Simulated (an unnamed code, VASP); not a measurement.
## Cross-check of FeSe2 (Ferroselite) between VASP and the unnamed code

Wanted: the spread between two codes on one cell, functional and k mesh.

Calculated with the unnamed code; plane waves, with VASP 6.6.1 beside it; single point at PBEsol.

The database entry behind the starting cell differs from later determinations by our own check (old inner coordinates), so it need not match the best structure at ambient conditions.

## Step 1: The structure

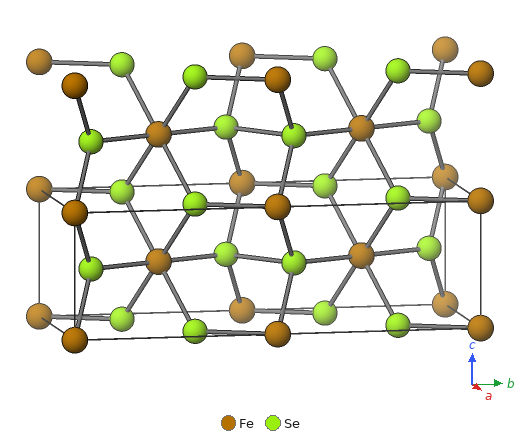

The cell as given, slightly off an axis (iron orange, selenium green). 1×1×2 cells are drawn. Some periodic images of atoms are drawn too.

## Step 2: VASP: single point, PBEsol

A single point gives forces, pressure and levels at one fixed geometry, so differences don't come from the geometry; what else differs is listed under the comparison.

Lines of VASP's logs that name or quote its potential files are left out.

INCAR reads:

```
SYSTEM = FeSe2
PREC = Accurate
ENCUT = 350
EDIFF = 1E-06
NELM = 150
ISMEAR = 0
SIGMA = 0.05
LREAL = .FALSE.
ALGO = Normal
GGA = PS
NBANDS = 56
ISPIN = 2
MAGMOM = 3 -3 3 -3 0 0 0 0 0 0 0 0
LASPH = .TRUE.
LMAXMIX = 4
LORBIT = 11
LWAVE = .TRUE.
LCHARG = .TRUE.
KPAR = 2
NCORE = 2
AMIX = 0.2
BMIX = 1E-04
AMIX_MAG = 0.8
BMIX_MAG = 1E-04
```

POSCAR reads:

```
FeSe2
1.0
    4.8002000000      0.0000000000      0.0000000000
    0.0000000000     11.5646000000      0.0000000000
    0.0000000000      0.0000000000      3.5834000000
Fe Fe Se
1 3 8
Direct
    0.5000000000      0.2500000000      0.5000000000
    0.5000000000      0.7500000000      0.5000000000
    0.0000000000      0.0000000000      0.0000000000
    0.0000000000      0.5000000000      0.0000000000
    0.2873000000      0.4350500000      0.5000000000
    0.2873000000      0.9350500000      0.5000000000
    0.7127000000      0.0649500000      0.5000000000
    0.7127000000      0.5649500000      0.5000000000
    0.7873000000      0.3149500000      0.0000000000
    0.7873000000      0.8149500000      0.0000000000
    0.2127000000      0.1850500000      0.0000000000
    0.2127000000      0.6850500000      0.0000000000
```

KPOINTS reads:

```
Automatic mesh
0
Gamma
3 2 4
0 0 0
```

The projector-augmented-wave data sets are Fe, Fe and Se (PBE family, release 64).

Run with:

```sh
mpirun -np 4 vasp_std
```

Numbers of over 12 decimals in the logs are rounded to 6 here.

Log:

```text
[banner, memory and clock lines left out]
running    4 mpi-ranks, on    1 nodes
 distrk:  each k-point on    2 cores,    2 groups
 distr:  one band on    2 cores,    1 groups

 POSCAR found type information on POSCAR FeFeSe
 POSCAR found :  3 types and      12 ions
|                                                                             |
|               ----> ADVICE to this user running VASP <----                  |
|                                                                             |
|     You enforced a specific xc type in the INCAR file but a different       |
|     [... a line on the potential file left out ...]
|     I HOPE YOU KNOW WHAT YOU ARE DOING!                                     |
|                                                                             |

 LDA part: xc-table for (Slater+PW92), standard interpolation
 POSCAR, INCAR and KPOINTS ok, starting setup
 FFT: planning ... GRIDC
 FFT: planning ... GRID_SOFT
 FFT: planning ... GRID
 WAVECAR not read
 entering main loop
       N       E                     dE             d eps       ncg     rms          rms(c)
DAV:   1     0.598794645125E+03    0.59879E+03   -0.25159E+04  2688   0.103E+03
DAV:   2     0.245737328999E+01   -0.59634E+03   -0.56422E+03  2744   0.303E+02
DAV:   3    -0.717090575055E+02   -0.74166E+02   -0.67618E+02  3472   0.115E+02
DAV:   4    -0.758386682046E+02   -0.41296E+01   -0.40468E+01  3416   0.298E+01
DAV:   5    -0.759516115015E+02   -0.11294E+00   -0.11277E+00  3464   0.465E+00    0.320E+01
DAV:   6    -0.772300946868E+02   -0.12785E+01   -0.40284E+01  3976   0.744E+01    0.312E+01
DAV:   7    -0.713084209211E+02    0.59217E+01   -0.12954E+01  3736   0.566E+01    0.147E+01
DAV:   8    -0.719840393346E+02   -0.67562E+00   -0.40420E+00  4032   0.127E+01    0.874E+00
DAV:   9    -0.718329752787E+02    0.15106E+00   -0.15028E+00  4016   0.142E+01    0.349E+00
DAV:  10    -0.719790483686E+02   -0.14607E+00   -0.24578E-01  3992   0.806E+00    0.327E+00
DAV:  11    -0.719495819808E+02    0.29466E-01   -0.11628E-01  4016   0.845E+00    0.244E+00
DAV:  12    -0.719102973859E+02    0.39285E-01   -0.41261E-02  4016   0.381E+00    0.100E+00
DAV:  13    -0.719214632850E+02   -0.11166E-01   -0.25720E-02  4016   0.264E+00    0.132E+00
DAV:  14    -0.719111528974E+02    0.10310E-01   -0.15959E-02  4000   0.243E+00    0.332E-01
DAV:  15    -0.719110492255E+02    0.10367E-03   -0.32331E-03  3744   0.609E-01    0.176E-01
DAV:  16    -0.719112914241E+02   -0.24220E-03   -0.57104E-04  4064   0.512E-01    0.200E-01
DAV:  17    -0.719110310142E+02    0.26041E-03   -0.31142E-04  4216   0.411E-01    0.836E-02
DAV:  18    -0.719110008550E+02    0.30159E-04   -0.13950E-04  3904   0.109E-01    0.490E-02
DAV:  19    -0.719109967812E+02    0.40738E-05   -0.57432E-05  3728   0.568E-02    0.229E-02
DAV:  20    -0.719109989955E+02   -0.22143E-05   -0.73925E-06  3640   0.249E-02    0.141E-02
DAV:  21    -0.719109991462E+02   -0.15068E-06   -0.12898E-06  1776   0.126E-02
   1 F= -.71910999E+02 E0= -.71910993E+02  d E =-.114200E-04  mag=    -0.0000
 writing wavefunctions
```

From OUTCAR (step 2):

```text
ion  position               nearest neighbor table
   1  0.500  0.250  0.500-   5 2.37   7 2.37   9 2.38  11 2.38   9 2.38  11 2.38
   2  0.500  0.750  0.500-   6 2.37   8 2.37  10 2.38  12 2.38  10 2.38  12 2.38
   3  0.000  0.000  0.000-  10 2.37  11 2.37   6 2.38   7 2.38   6 2.38   7 2.38
   4  0.000  0.500  0.000-   9 2.37  12 2.37   5 2.38   8 2.38   5 2.38   8 2.38
   5  0.287  0.435  0.500-   1 2.37   4 2.38   4 2.38   8 2.54
   6  0.287  0.935  0.500-   2 2.37   3 2.38   3 2.38   7 2.54
   7  0.713  0.065  0.500-   1 2.37   3 2.38   3 2.38   6 2.54
   8  0.713  0.565  0.500-   2 2.37   4 2.38   4 2.38   5 2.54
   9  0.787  0.315  0.000-   4 2.37   1 2.38   1 2.38  11 2.54
  10  0.787  0.815  0.000-   3 2.37   2 2.38   2 2.38  12 2.54
  11  0.213  0.185  0.000-   3 2.37   1 2.38   1 2.38   9 2.54
  12  0.213  0.685  0.000-   4 2.37   2 2.38   2 2.38  10 2.54

  LATTYP: Found a simple orthorhombic cell.
 ALAT       =     3.5834000000
 B/A-ratio  =     1.3395657755
 C/A-ratio  =     3.2272701903

 Subroutine GETGRP returns: Found  4 space group operations
 (whereof  2 operations were pure point group operations)

The static configuration has the point symmetry C_1h.
 The point group associated with its full space group is C_2h.

 Found     12 irreducible k-points:

   k-points           NKPTS =     12   k-points in BZ     NKDIM =     12   number of bands    NBANDS=     56

   dimension x,y,z NGX =    30 NGY =   72 NGZ =   24
   dimension x,y,z NGXF=    60 NGYF=  144 NGZF=   48

   ENCUT  =  350.0 eV  25.72 Ry    5.07 a.u.   7.32 17.64  5.47*2*pi/ulx,y,z

   NELECT =      80.0000    total number of electrons

 k-points in reciprocal lattice and weights: Automatic mesh
   0.00000000  0.00000000  0.00000000       0.042
   0.33333333  0.00000000  0.00000000       0.083
   0.00000000  0.50000000  0.00000000       0.042
   0.33333333  0.50000000  0.00000000       0.083
   0.00000000  0.00000000  0.25000000       0.083
   0.33333333  0.00000000  0.25000000       0.167
   0.00000000  0.50000000  0.25000000       0.083
   0.33333333  0.50000000  0.25000000       0.167
   0.00000000  0.00000000  0.50000000       0.042
   0.33333333  0.00000000  0.50000000       0.083
   0.00000000  0.50000000  0.50000000       0.042
   0.33333333  0.50000000  0.50000000       0.083

 average (electrostatic) potential at core
       1 -42.7879       2 -42.7878       3 -42.7879       4 -42.7877       5 -52.9917
       6 -52.9918       7 -52.9917       8 -52.9918       9 -52.9916      10 -52.9919
      11 -52.9917      12 -52.9918

 E-fermi :   6.1191

 spin component 1
 k-point     1 :       0.0000    0.0000    0.0000
  band No.  band energies     occupation
    ...
     36       5.1385      1.00000
     37       5.1600      1.00000
     38       5.4798      1.00000
     39       5.5933      1.00000
     40       5.5934      1.00000
     41       6.6705      0.00000
     42       6.6706      0.00000
     43       6.7746      0.00000
     44       7.1486      0.00000
     45       8.0929      0.00000
    ...

 k-point     2 :       0.3333    0.0000    0.0000
  band No.  band energies     occupation
    ...
     36       5.2042      1.00000
     37       5.3265      1.00000
     38       5.3374      1.00000
     39       5.3374      1.00000
     40       5.9964      0.99974
     41       6.8914      0.00000
     42       6.8915      0.00000
     43       7.2487      0.00000
     44       7.2573      0.00000
     45       7.6838      0.00000
    ...

 k-point     3 :       0.0000    0.5000    0.0000
  band No.  band energies     occupation
    ...
     36       5.3012      1.00000
     37       5.3119      1.00000
     38       5.3122      1.00000
     39       5.6051      1.00000
     40       5.6053      1.00000
     41       6.6927      0.00000
     42       6.6931      0.00000
     43       6.7974      0.00000
     44       6.7975      0.00000
     45       8.2885      0.00000
    ...

 k-point     4 :       0.3333    0.5000    0.0000
  band No.  band energies     occupation
    ...
     36       5.0816      1.00000
     37       5.1855      1.00000
     38       5.1856      1.00000
     39       5.8276      1.00000
     40       5.8276      1.00000
     41       6.8094      0.00000
     42       6.8095      0.00000
     43       7.7193      0.00000
     44       7.7195      0.00000
     45       7.7710      0.00000
    ...

 k-point     5 :       0.0000    0.0000    0.2500
  band No.  band energies     occupation
    ...
     36       5.0976      1.00000
     37       5.7232      1.00000
     38       5.8091      1.00000
     39       5.8092      1.00000
     40       5.8187      1.00000
     41       6.7934      0.00000
     42       6.7934      0.00000
     43       6.9904      0.00000
     44       7.0668      0.00000
     45       7.2082      0.00000
    ...

 k-point     6 :       0.3333    0.0000    0.2500
  band No.  band energies     occupation
    ...
     36       5.2671      1.00000
     37       5.5095      1.00000
     38       5.5095      1.00000
     39       5.6991      1.00000
     40       5.7574      1.00000
     41       6.8036      0.00000
     42       6.8248      0.00000
     43       6.8593      0.00000
     44       6.8593      0.00000
     45       7.4228      0.00000
    ...

  Total       -6.5058033     -7.0394250     -6.4583930      0.0000928      0.0000000      0.0000000
  in kB      -52.3993951    -56.6973201    -52.0175401      0.0007475      0.0000000      0.0000000
  external PRESSURE =     -53.7047518 kB  Pullay stress =       0.0000000 kB

  energy-cutoff  :      350.00
  volume of cell :      198.92
      direct lattice vectors                 reciprocal lattice vectors
     4.800200000  0.000000000  0.000000000     0.208324653  0.000000000  0.000000000
     0.000000000 11.564600000  0.000000000     0.000000000  0.086470782  0.000000000
     0.000000000  0.000000000  3.583400000     0.000000000  0.000000000  0.279064576

 POSITION                                       TOTAL-FORCE (eV/Angst)
 -----------------------------------------------------------------------------------
      2.40010      2.89115      1.79170         0.000088     -0.000078      0.000000
      2.40010      8.67345      1.79170        -0.000030      0.000031      0.000000
      0.00000      0.00000      0.00000         0.000049      0.000477      0.000000
      0.00000      5.78230      0.00000        -0.000013     -0.000441      0.000000
      1.37910      5.03118      1.79170        -0.367497     -0.164213      0.000000
      1.37910     10.81348      1.79170        -0.367303     -0.163694      0.000000
      3.42110      0.75112      1.79170         0.367405      0.164533      0.000000
      3.42110      6.53342      1.79170         0.367366      0.163574      0.000000
      3.77920      3.64227      0.00000        -0.367173      0.164115      0.000000
      3.77920      9.42457      0.00000        -0.367447      0.163825      0.000000
      1.02100      2.14003      0.00000         0.367141     -0.163823      0.000000
      1.02100      7.92233      0.00000         0.367414     -0.164309      0.000000
 -----------------------------------------------------------------------------------
    total drift:                                0.000034      0.000063     -0.000000

  FREE ENERGIE OF THE ION-ELECTRON SYSTEM (eV)
  ---------------------------------------------------
  free  energy   TOTEN  =       -71.9109991462 eV

  energy  without entropy=      -71.9109877262  energy(sigma->0) =      -71.91099344

 total charge
# of ion       s       p       d       tot
------------------------------------------
    1        0.405   0.551   6.462   7.418
    2        0.405   0.551   6.462   7.418
    3        0.405   0.551   6.462   7.418
    4        0.405   0.551   6.462   7.418
    5        1.465   2.260   0.090   3.815
    6        1.465   2.260   0.090   3.815
    7        1.465   2.260   0.090   3.815
    8        1.465   2.260   0.090   3.815
    9        1.465   2.260   0.090   3.815
   10        1.465   2.260   0.090   3.815
   11        1.465   2.260   0.090   3.815
   12        1.465   2.260   0.090   3.815
--------------------------------------------------
tot         13.337  20.285  26.572  60.194

 magnetization (x)
# of ion       s       p       d       tot
------------------------------------------
    1        0.000   0.000   0.000   0.000
    2       -0.000  -0.000  -0.000  -0.000
    3        0.000   0.000   0.000   0.000
    4       -0.000  -0.000  -0.000  -0.000
    5        0.000   0.000   0.000   0.000
    6       -0.000  -0.000  -0.000  -0.000
    7       -0.000  -0.000  -0.000  -0.000
    8        0.000   0.000   0.000   0.000
    9       -0.000  -0.000  -0.000  -0.000
   10        0.000   0.000   0.000   0.000
   11       -0.000  -0.000  -0.000  -0.000
   12        0.000   0.000   0.000   0.000
--------------------------------------------------
tot          0.000  -0.000  -0.000  -0.000

[... 3 further parts left out ...]
```

The run ends at a pressure of -5.37 GPa, with forces up to 0.40 eV/Å.

(Continued in part 2 of 2.)

[Lines on the potential files, build, host, timing and source positions are cut from VASP's logs without a mark.]

[Logs are printed without paths, hosts, clocks, repeated set-up lines and the standing remarks that a program may print on its own settings, such as how far it seeks lower states.]

[Hosts, paths, dates, database ids (printed as entryN), source tags and the programs' standing remarks are cut or masked in the printed files.]
